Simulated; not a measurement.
**Run report: LiMoW$_{2}$S$_{6}$, geometry relaxation**

The run: geometry relaxation of LiMoW$_{2}$S$_{6}$ (P3m1, 10 atoms in the cell). Method and program: DFT, PBE, dispersion d3bj, plane waves, PAW, no spin polarisation.

The structure derives from a Materials Project entry. Figures and captions count atoms from 1; the log counts them from 0 in places.

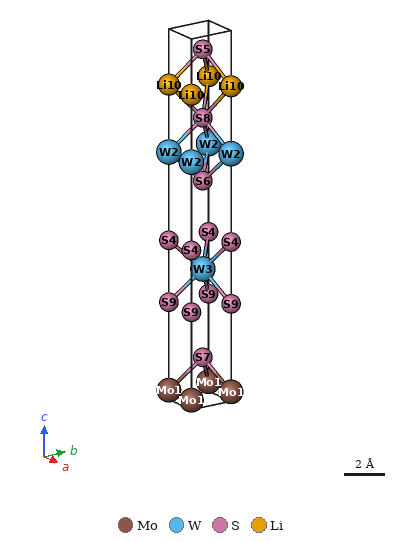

The structure as given in the input (ball-and-stick view of the cell of the calculation, seen slightly off an axis; atoms are numbered from 1 in the order of the input).

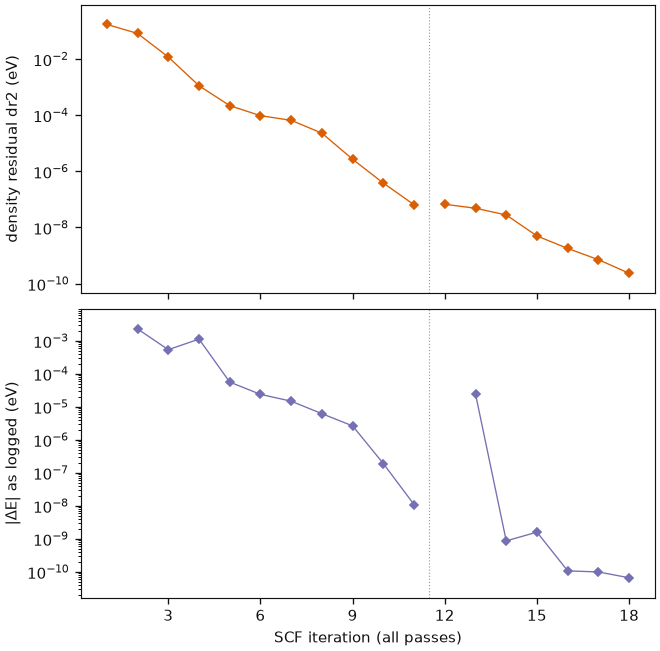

Convergence of the self-consistent field: density residual dr2 and size of the energy change against the SCF iteration. The dotted lines part the SCF passes of the relaxation: geometry steps, rejected trials and re-solves on a re-selected basis. The passes take 11 and 7 iterations.

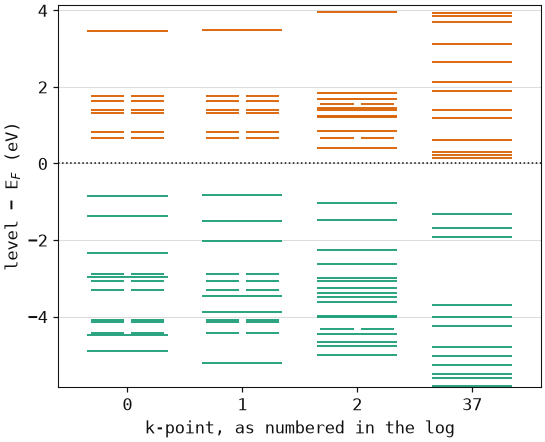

Kohn–Sham levels near the Fermi level (dotted) at the few k-points that the log prints; levels within 0.02 eV of each other stand side by side. The system is metallic on the full mesh.

The input that produced these results follows, with the program's output.

## Input file
```yaml
crystal:
  lattice:
    - [3.1568561482, 0.0, 0.0]
    - [-1.5784280741, 2.7339176204, 0.0]
    - [0.0, 0.0, 18.8745847967]
  atoms:
    - { symbol: Mo, position: [1.0, 1.0, 0.0253798807] }
    - { symbol: W, position: [1.0, 1.0, 0.6677563504] }
    - { symbol: W, position: [0.3333333333, 0.6666666667, 0.3462011672] }
    - { symbol: S, position: [1.0, 1.0, 0.4296063875] }
    - { symbol: S, position: [0.3333333333, 0.6666666667, -0.0612554279] }
    - { symbol: S, position: [0.3333333333, 0.6666666667, 0.584371403] }
    - { symbol: S, position: [0.3333333333, 0.6666666667, 0.1080009269] }
    - { symbol: S, position: [0.3333333333, 0.6666666667, 0.7541486214] }
    - { symbol: S, position: [1.0, 1.0, 0.2627484453] }
    - { symbol: Li, position: [0.0, 0.0, 0.8496322453] }
basis:
  ecutwfc: 420
kpoints:
  mp_grid: { grid: [12, 12, 2] }
hamiltonian:
  xc: pbe
  dispersion: d3bj
scf:
  occupations: { method: gaussian, width: 0.1 }
  n_extra_bands: 16
output:
  forces: true
  eigenvalues: true
  stress: true
relax:
  adjacent_minimum: "off"
  f_tol: 0.025
  max_steps: 70
  cell: { stress_tol: 0.12 }
```

Run as:
```bash
dft run input.yaml --threads 2 --pin off --max-ram 5120MiB --backend cpu --events-out ev --progress --plain --runs-dir out
```

## What the program printed
```
scf.n_extra_bands = 16 over 41 filled bands (N_el = 81.0): the run solves 57 bands
Engine: dft, x86_64-unknown-linux-gnu
Pseudopotentials: kind: paw
Pseudopotential: Mo, paw, valence charge 14, recommended cutoff 420 eV (normal), Mo.paw
Pseudopotential: W, paw, valence charge 14, recommended cutoff 420 eV (normal), W.paw
Pseudopotential: S, paw, valence charge 6, recommended cutoff 420 eV (normal), S.paw
Pseudopotential: Li, paw, valence charge 3, recommended cutoff 420 eV (normal), Li.paw
Functional definition: PBE
  parameter kappa = 0.804
  parameter beta = 0.06672455060314922
  exchange = pbe_x(kappa = kappa, mu = beta*pi^2/3)
  correlation = pbe_c(beta = beta)
Crystal: 10 atoms, lattice volume = 162.899 Å³
Basis set: ecut = 420 eV, 3147 PW (Γ), exchange–correlation on 48×48×256 points (8 copies of the dense FFT grid, shifted against one another)
Bands: 57, of which v1, the nominal top of the filled ones, is band 41 counted from 1 (40 counted from 0)
Symmetry: 6 space group operations
Space group: P3m1 (ITA 156), of the structure as read, at distance tolerance 5.5e-5 Å
k-points: 38 of 288 (time reversal used)
Non-local potential: Mo, projectors of the file, l = 0: 3, l = 1: 2, l = 2: 2, l = 3: 1
Non-local potential: W, projectors of the file, l = 0: 3, l = 1: 2, l = 2: 2, l = 3: 1
Non-local potential: S, projectors of the file, l = 0: 2, l = 1: 2, l = 2: 2
Non-local potential: Li, projectors of the file, l = 0: 3, l = 1: 2, l = 2: 1
PAW form: soft (Blöchl's): semilocal exchange-correlation on the pseudo side does not see the compensation charge
PAW one-centre angular grid: Mo, 590 points (default); XC on 64 Gauss nodes
PAW one-centre angular grid: W, 590 points (default); XC on 64 Gauss nodes
PAW one-centre angular grid: S, 110 points (default); XC on 64 Gauss nodes
PAW one-centre angular grid: Li, 110 points (default); XC on 64 Gauss nodes
Initial density: superposition of atomic densities (neutral atoms: chi_scale 0, normalization atom), corrected by the library's trained network
Initial wavefunctions: pseudopotential atomic-orbital guess
Functional: x = pbe(κ = 0.804, μ = 0.2195149727645171), c = pbe(β = 0.06672455060314922)
SCF iter   1: F=—  HF=-31354.833224 eV  |F-HF|=—  |Δ(HF+E_count)|=         —  Δρ=6.16e-3  dr2=1.71e-1  ethr=1.77e-3  ⟨swp⟩=7.6  Hψ=9978  notcnv=0  defer=20
preconditioner: auto → Kerker (q_TF=auto, 2.428 Å⁻¹)  [metal: Δε(μ)=0.019 eV  Ē_g=9.573 eV  σ=0.100 eV  W_gap=0.11  n_scr=44 (ndim 8)  ℏωp=21.6 eV  f_vac=0.006  D(μ)=3.32/eV (n_scr^D=10)]
SCF iter   2: F=—  HF=-31354.835502 eV  |F-HF|=—  |Δ(HF+E_count)|=   2.28e-3  Δρ=3.64e-3  dr2=8.16e-2  ethr=2.11e-4  ⟨swp⟩=1.0  Hψ=2508  notcnv=0  defer=27
SCF iter   3: F=—  HF=-31354.836037 eV  |F-HF|=—  |Δ(HF+E_count)|=   5.35e-4  Δρ=8.00e-4  dr2=1.18e-2  ethr=1.01e-4  ⟨swp⟩=1.6  Hψ=1899  notcnv=0  defer=27
SCF iter   4: F=—  HF=-31354.834919 eV  |F-HF|=—  |Δ(HF+E_count)|=   1.12e-3  Δρ=3.85e-4  dr2=1.12e-3  ethr=1.46e-5  ⟨swp⟩=2.0  Hψ=2371  notcnv=0  defer=27
SCF iter   5: F=—  HF=-31354.834863 eV  |F-HF|=—  |Δ(HF+E_count)|=   5.58e-5  Δρ=1.16e-4  dr2=2.19e-4  ethr=1.38e-6  ⟨swp⟩=2.1  Hψ=2299  notcnv=0  defer=27
SCF iter   6: F=—  HF=-31354.834839 eV  |F-HF|=—  |Δ(HF+E_count)|=   2.37e-5  Δρ=4.92e-5  dr2=9.61e-5  ethr=2.70e-7  ⟨swp⟩=1.6  Hψ=1932  notcnv=0  defer=27
SCF iter   7: F=—  HF=-31354.834854 eV  |F-HF|=—  |Δ(HF+E_count)|=   1.47e-5  Δρ=2.90e-5  dr2=6.55e-5  ethr=1.19e-7  ⟨swp⟩=1.1  Hψ=2104  notcnv=0  defer=144
SCF iter   8: F=—  HF=-31354.834848 eV  |F-HF|=—  |Δ(HF+E_count)|=   6.15e-6  Δρ=1.88e-5  dr2=2.29e-5  ethr=8.09e-8  ⟨swp⟩=1.1  Hψ=1880  notcnv=0  defer=144
SCF iter   9: F=—  HF=-31354.834845 eV  |F-HF|=—  |Δ(HF+E_count)|=   2.62e-6  Δρ=1.17e-5  dr2=2.69e-6  ethr=2.82e-8  ⟨swp⟩=1.5  Hψ=1926  notcnv=0  defer=147
SCF iter  10: F=—  HF=-31354.834845 eV  |F-HF|=—  |Δ(HF+E_count)|=   1.89e-7  Δρ=4.15e-6  dr2=3.81e-7  ethr=3.32e-9  ⟨swp⟩=1.5  Hψ=1911  notcnv=0  defer=147
SCF iter  11: F=-31354.834845 eV  HF=-31354.834845 eV  |F-HF|=5.71e-8  |Δ(HF+E_count)|=   1.08e-8  Δρ=1.66e-6  dr2=6.46e-8  ethr=1.23e-10  ⟨swp⟩=11.3  Hψ=8938  notcnv=0
SCF 1 converged in 11 iterations: F = -31354.834845 eV  dr2 = 6.46e-8
  greatest PAW one-centre occupation: 1.000 electrons in one spin orbital (limit 2), on the Li atom at site 9 (counted from 0), in its partial waves of l = 0
relax step   1: F+E_penalty+E_count = -31354.83484491 eV  Δ(F+E_penalty+E_count) = +0.000e0 eV  max|allowed force component| = 2.351e-3 eV/Å  Δτ_max = 0.0000 Å  P = +0.001 GPa  Ω = 162.899 Å³  (11 SCF iters, dr2 threshold 1.00e-7 eV, accepted)
Initial density: handed on by an earlier stage of this run
Initial wavefunctions: pseudopotential atomic-orbital guess (no wavefunctions were taken with the density)
iter 1 solved again at ethr=8.26e-7 eV; its pass at ethr=3.10e-3 eV (dr2=6.69e-4 eV) is discarded
SCF iter   1: F=—  HF=-31354.834821 eV  |F-HF|=—  |Δ(HF+E_count)|=         —  Δρ=2.47e-6  dr2=6.70e-8  ethr=8.26e-7  ⟨swp⟩=3.0  Hψ=14955  notcnv=0
eigensolver tolerance schedule: the retry pair's looser diagonalisation over-reported the residual by 9995.35 of it (diagonalisation noise at an unbounded share of the residual, at the tolerance the schedule requests for it); recorded, not acted on — ethr = c·dr2/N_el stays at c = 1.0e-1
preconditioner: auto → Kerker (q_TF=auto, 2.428 Å⁻¹)  [metal: Δε(μ)=0.007 eV  Ē_g=9.593 eV  σ=0.100 eV  W_gap=0.04  n_scr=44 (ndim 8)  ℏωp=21.6 eV  f_vac=0.006  D(μ)=3.28/eV (n_scr^D=10)]
SCF iter   2: F=—  HF=-31354.834845 eV  |F-HF|=—  |Δ(HF+E_count)|=   2.41e-5  Δρ=1.41e-6  dr2=4.85e-8  ethr=8.27e-11  ⟨swp⟩=3.7  Hψ=4660  notcnv=0
SCF iter   3: F=—  HF=-31354.834845 eV  |F-HF|=—  |Δ(HF+E_count)|=  8.59e-10  Δρ=7.76e-7  dr2=2.79e-8  ethr=5.98e-11  ⟨swp⟩=1.0  Hψ=2166  notcnv=0
SCF iter   4: F=—  HF=-31354.834845 eV  |F-HF|=—  |Δ(HF+E_count)|=   1.58e-9  Δρ=8.80e-7  dr2=4.99e-9  ethr=3.44e-11  ⟨swp⟩=1.0  Hψ=2167  notcnv=0
SCF iter   5: F=—  HF=-31354.834845 eV  |F-HF|=—  |Δ(HF+E_count)|=  1.06e-10  Δρ=3.30e-7  dr2=1.79e-9  ethr=6.15e-12  ⟨swp⟩=1.0  Hψ=2166  notcnv=0
SCF iter   6: F=—  HF=-31354.834845 eV  |F-HF|=—  |Δ(HF+E_count)|=  9.82e-11  Δρ=1.69e-7  dr2=7.13e-10  ethr=2.21e-12  ⟨swp⟩=1.0  Hψ=2166  notcnv=0
SCF iter   7: F=-31354.834845 eV  HF=-31354.834845 eV  |F-HF|=1.96e-10  |Δ(HF+E_count)|=  6.55e-11  Δρ=1.27e-7  dr2=2.34e-10  ethr=1.00e-12  ⟨swp⟩=5.3  Hψ=5715  notcnv=0
SCF 2 converged in 7 iterations: F = -31354.834845 eV  dr2 = 2.34e-10
relax step   2: F+E_penalty+E_count = -31354.83484496 eV  Δ(F+E_penalty+E_count) = -5.406e-8 eV  max|allowed force component| = 2.379e-3 eV/Å  Δτ_max = 0.0000 Å  P = +0.001 GPa  Ω = 162.899 Å³  stress off target by 1.03e-2 GPa  SCF on the basis re-selected at this cell (its energy is not comparable with the rows above)  (7 SCF iters)
basis re-selected at this cell: Δ(F+E_penalty+E_count) = -5.406e-8 eV, ΔP = +0.000 GPa vs the last step (what re-selecting the basis moved, of the pressure what is left beyond the Pulay correction that the steps carried, after the strain that the cell walked since its last selection, with what the two solves' SCF thresholds leave and, on support functions, any second-order correction that the steps lacked; it is no measure of the basis error at this ecutwfc). This SCF's stress stands 1.03e-2 GPa from its target on what of the cell is left free (relax.cell.stress_tol is 1.20e-1 GPa) and its largest allowed force component is 2.38e-3 eV/Å (relax.f_tol is 2.50e-2 eV/Å): within both
SCF converged after 7 iterations
Free energy (F): -31354.834845 eV
Harris-Foulkes:  -31354.834845 eV  (|F-HF|=1.96e-10)
Internal energy: -31354.818458 eV  (E = F + TS)
E sigma→0 (E₀):  -31354.826652 eV
Entropy (-TS):   -0.016387 eV (-1.639 meV/atom)
Fermi energy:    12.748492 eV
--- Per-component energies (eV) ---
  E_band       = -561.151569
  E_kinetic    = 2017.209246
  E_local      = -5288.429686  (includes V_loc(G=0)·N_el)
  E_nonlocal   = 281.480479
  E_hartree    = 2059.110073
  E_xc         = -1316.323739
  E_vxc        = -1252.775352  (∫ρ·V_xc dr)
  E_paw        = -23949.354679  (= ΣΔE_a)
  E_vpaw       = -436.856293  (= ΣTr[D̂ρ^β])
  E_aug_tail   = -0.000065  (compensation charges beyond the density's cutoff)
  E_ewald      = -5154.171231
  E_disp       = -4.338855  (pairwise vdW)
  E_smearing   = -0.016387  (= −TS)
  E_closure    = -0.000000  (closes the sum)
  Σ components = -31354.834845   (vs F -31354.834845, Δ=0.00e0)
--- Forces (eV/Å), atoms counted from 1 ---
  atom   1  Mo    -0.00000000    -0.00000000    -0.00033203
  atom   2  W      0.00000000     0.00000000     0.00237929
  atom   3  W      0.00000000    -0.00000000    -0.00013961
  atom   4  S     -0.00000000     0.00000000     0.00003798
  atom   5  S     -0.00000000    -0.00000000     0.00042349
  atom   6  S      0.00000000     0.00000000    -0.00226375
  atom   7  S      0.00000000    -0.00000000     0.00104865
  atom   8  S     -0.00000000    -0.00000000    -0.00058004
  atom   9  S      0.00000000     0.00000000     0.00046916
  atom  10  Li    -0.00000000    -0.00000000    -0.00104015
  max |Σ_I F_I| component: 2.99e-6 eV/Å
--- Stress (GPa, compression-positive) ---
       -0.003634       0.000000       0.000000
        0.000000      -0.003634       0.000000
        0.000000       0.000000       0.010261
  P = ⅓ Tr σ = 0.0010 GPa (0.010 kbar)
--- Band table (eV; the first three rows and the last of 38) ---
  k-point 0: bands = ["-62.8182", "-62.4692", "-49.5947", "-34.5627", "-27.1544", "-26.9216", "-26.9216", "-26.7694", "-26.5882", "-26.5882", "-23.7913", "-23.5004", "-23.5004", "-4.0080", "-3.4654", "-3.3089", "-2.4702", "-2.0962", "-1.7046", "4.0654", "4.8817", "5.2155", "7.8524", "8.2808", "8.3128", "8.3128", "8.6129", "8.6129", "8.6714", "8.6714", "9.4473", "9.4473", "9.6768", "9.6768", "9.7899", "9.8614", "9.8614", "10.4239", "11.3738", "11.9017", "13.4066", "13.4066", "13.5814", "13.5814", "14.0762", "14.0762", "14.1393", "14.1393", "14.3699", "14.3699", "14.5120", "14.5120", "16.2199", "16.9351", "17.1780", "17.9957", "19.1744"]
  k-point 1: bands = ["-62.8182", "-62.4692", "-49.5947", "-34.5627", "-27.1544", "-26.9216", "-26.9216", "-26.7694", "-26.5882", "-26.5882", "-23.7913", "-23.5004", "-23.5004", "-4.0076", "-3.4750", "-3.2954", "-2.4885", "-2.0722", "-1.7148", "4.1100", "4.6962", "5.4013", "7.5466", "8.3128", "8.3128", "8.6128", "8.6128", "8.6714", "8.6714", "8.8583", "9.2750", "9.4471", "9.4471", "9.6771", "9.6771", "9.8612", "9.8612", "10.7218", "11.2592", "11.9174", "13.4068", "13.4068", "13.5813", "13.5813", "14.0783", "14.0783", "14.1365", "14.1365", "14.3695", "14.3695", "14.5130", "14.5130", "16.2228", "16.9242", "17.1850", "17.9957", "19.1623"]
  k-point 2: bands = ["-62.8170", "-62.4679", "-49.5919", "-34.5621", "-27.1500", "-26.9464", "-26.9274", "-26.7649", "-26.6131", "-26.5940", "-23.7860", "-23.5280", "-23.5067", "-3.8945", "-3.3491", "-3.2068", "-2.4154", "-2.0408", "-1.6614", "4.1987", "5.0140", "5.3260", "7.7513", "7.9889", "8.0858", "8.3067", "8.4168", "8.4189", "8.7274", "8.7728", "9.1233", "9.2601", "9.3717", "9.5035", "9.6761", "9.7531", "10.1169", "10.4773", "11.2725", "11.7067", "13.1406", "13.4012", "13.4103", "13.6004", "13.9577", "13.9866", "14.1506", "14.1882", "14.2912", "14.3085", "14.4280", "14.5891", "16.7074", "17.4648", "17.6077", "18.2158", "19.6240"]
  k-point 37: bands = ["-62.7971", "-62.4479", "-49.5480", "-34.5520", "-27.1889", "-27.1558", "-27.0795", "-26.8587", "-26.8233", "-26.6932", "-23.8002", "-23.7575", "-23.7003", "-1.6553", "-1.2050", "-1.1811", "-0.9093", "-0.8373", "-0.7442", "5.0446", "5.3134", "5.4872", "5.5783", "5.9427", "6.0528", "6.3299", "6.3326", "6.7465", "6.9470", "7.1409", "7.2592", "7.4913", "7.7184", "7.9674", "8.5140", "8.7270", "9.0408", "10.8162", "11.0579", "11.4288", "12.8938", "12.9674", "13.0411", "13.3699", "13.9422", "14.1355", "14.6319", "14.8667", "15.4022", "15.8699", "16.4349", "16.5899", "16.6826", "17.1415", "17.7817", "17.9351", "18.3815"]
--- Relaxed structure (1 steps of the walk, 1 accepted, 1 SCFs on fresh bases) ---
  F+E_penalty+E_count = -31354.83484496 eV   max|allowed force component| = 2.379e-3 eV/Å   (the final SCF, on the basis selected at the relaxed cell)
  cell:  # Å, volume = 162.8987 Å³
    - [3.1568561481802013, 0.0, 0.0]
    - [-1.5784280740901007, 2.7339176204171465, 0.0]
    - [0.0, 0.0, 18.8745847967]
  atoms:
    - { symbol: Mo, position: [1.0, 1.0, 0.025379880700000006] }
    - { symbol: W, position: [1.0, 1.0, 0.6677563504000001] }
    - { symbol: W, position: [0.33333333333333337, 0.6666666666666667, 0.34620116720000005] }
    - { symbol: S, position: [1.0, 1.0, 0.42960638750000013] }
    - { symbol: S, position: [0.33333333333333337, 0.6666666666666667, -0.061255427900000006] }
    - { symbol: S, position: [0.33333333333333337, 0.6666666666666667, 0.5843714030000001] }
    - { symbol: S, position: [0.33333333333333337, 0.6666666666666667, 0.10800092690000002] }
    - { symbol: S, position: [0.33333333333333337, 0.6666666666666667, 0.7541486214000002] }
    - { symbol: S, position: [1.0, 1.0, 0.2627484453000001] }
    - { symbol: Li, position: [0.0, -2.7755575615628914e-17, 0.8496322453000001] }
```

## Trajectory as extended XYZ (Å, eV, eV/Å), 2 frames, from step=1 to step=2
```
10
Lattice="3.1569 0.0000 0.0000 -1.5784 2.7339 0.0000 0.0000 0.0000 18.8746" Properties=species:S:1:pos:R:3:forces:R:3 step=1 energy=-31354.83485 pressure_GPa=0.00
Mo    1.5784    2.7339    0.4790    0.0000   0.0000  -0.0004
W     1.5784    2.7339   12.6036    0.0000   0.0000   0.0023
W     0.0000    1.8226    6.5344    0.0000   0.0000  -0.0001
S     1.5784    2.7339    8.1086    0.0000   0.0000   0.0000
S     0.0000    1.8226   -1.1562    0.0000   0.0000   0.0005
S     0.0000    1.8226   11.0298    0.0000   0.0000  -0.0023
S     0.0000    1.8226    2.0385    0.0000   0.0000   0.0011
S     0.0000    1.8226   14.2342    0.0000   0.0000  -0.0005
S     1.5784    2.7339    4.9593    0.0000   0.0000   0.0004
Li    0.0000    0.0000   16.0365    0.0000   0.0000  -0.0011
10
Lattice="3.1569 0.0000 0.0000 -1.5784 2.7339 0.0000 0.0000 0.0000 18.8746" Properties=species:S:1:pos:R:3:forces:R:3 step=2 energy=-31354.83485 pressure_GPa=0.00
Mo    1.5784    2.7339    0.4790    0.0000   0.0000  -0.0003
W     1.5784    2.7339   12.6036    0.0000   0.0000   0.0024
W     0.0000    1.8226    6.5344    0.0000   0.0000  -0.0001
S     1.5784    2.7339    8.1086    0.0000   0.0000   0.0000
S     0.0000    1.8226   -1.1562    0.0000   0.0000   0.0004
S     0.0000    1.8226   11.0298    0.0000   0.0000  -0.0023
S     0.0000    1.8226    2.0385    0.0000   0.0000   0.0010
S     0.0000    1.8226   14.2342    0.0000   0.0000  -0.0006
S     1.5784    2.7339    4.9593    0.0000   0.0000   0.0005
Li    0.0000    0.0000   16.0365    0.0000   0.0000  -0.0010
```

## Summary

| quantity | value |
| --- | --- |
| outcome | converged |
| space group (tolerance 0.01 Å) | P3m1 (156) |
| electrons treated | 81 |
| free energy | −31354.8348 eV |
| Fermi energy | 12.748 eV |
| gap on the k-point mesh | none (metallic) |
| pressure | 0.00 GPa |
| final volume | 162.90 Å³ |
| largest force (length of the vector) at the end | 0.002 eV/Å |
| final cell | a = 3.157 Å, b = 3.157 Å, c = 18.875 Å, α = 90.00°, β = 90.00°, γ = 120.00° |
| hardware | 2 threads of AMD EPYC (Zen 4), 16 GiB of memory available, shared host |
| wall time | 19 s (CPU time 37 s) |
| peak memory | 0.69 GiB |

## Remarks

Settings chosen away from the usual ones: scf.n_extra_bands set to 16. Spin–orbit coupling is left out, which matters for W. The cell holds an odd number of electrons but the run has no spin polarisation, so it comes out as a metal.
